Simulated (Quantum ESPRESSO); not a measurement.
# Zone-centre vibrations of KBr

KBr in the cubic space group Pm3̄m; a = 3.827 Å. The modes were computed with LDA in Quantum ESPRESSO, at the computed lattice constants. Each line is drawn with a width of 4 cm⁻¹, chosen for the plot; the lines are those of transverse modes, and the longitudinal ones of polar modes lie higher.

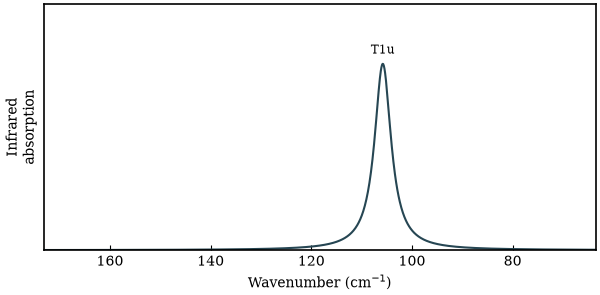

With two atoms in the primitive cell there are 3 optical modes. The two transverse ones lie at 105.8 cm⁻¹; the longitudinal one is lifted by its electric field.

This is not the usual form of KBr, which has the space group Fm3̄m.

Measured cost of this study's runs, whether or not they are used above (LDA, KBr, 2 atoms, k-mesh 6×6×6, cutoff 72 Ry), on shared hosts:

| program | run | hardware | wall time |
| --- | --- | --- | --- |
| Quantum ESPRESSO's pw.x | SCF | 4 MPI ranks of Arm Neoverse V1 | 4.3 s |
| Quantum ESPRESSO's ph.x | phonons by linear response | 4 MPI ranks of Arm Neoverse V1 | 52 s |
| Quantum ESPRESSO's dynmat.x | zone-centre modes, IR and Raman | 1 thread of Arm Neoverse V1 | 0.46 s |

Each time is that of one step. Some steps read the files of earlier runs, which need not all be listed here.

[This study's Quantum ESPRESSO runs used version 7.5.]
